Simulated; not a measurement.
# GaCo: density of states by spin

GaCo, cubic, space group Pm3̄m (No. 221), a = 2.878 Å. An r²SCAN calculation by the program (a plane-wave cutoff of 500 eV and 14 × 14 × 14 k-points); the density of states was taken on 22 × 22 × 22 k-points. Moments: Co 0.6 μB, on a single atom of the cell. Other orders can lie lower.

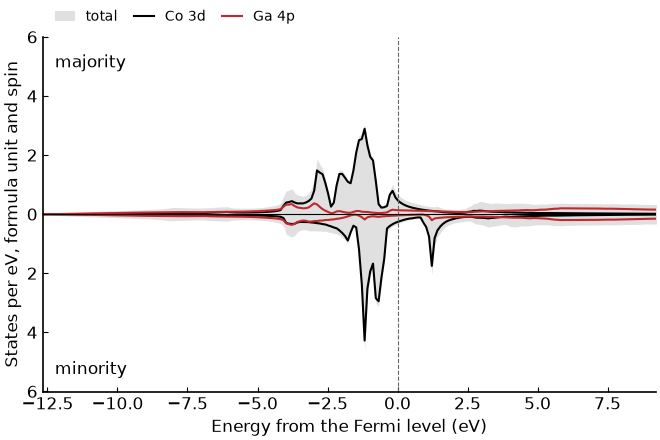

Filled majority states outnumber filled minority ones by 0.44 per formula unit: that is the net spin moment in μB. At the Fermi level the two spins have 0.68 (majority) and 0.33 (minority) states per eV and formula unit. Majority states prevail there. Averaged over filled and empty states, the Co 3d states of the two spins are centred at −1.39 and −0.65 eV, an exchange splitting of 0.74 eV. r²SCAN tends to exaggerate moments in metals, and gives one to some in which none is measured.

Cost of the run (SCF, bands and DOS, r2SCAN, spin-polarised, GaCo, 2 atoms, k-mesh 14×14×14, cutoff 500 eV, dense mesh 22×22×22): 30 s of wall time on 2 threads of Arm Neoverse V2, shared host.
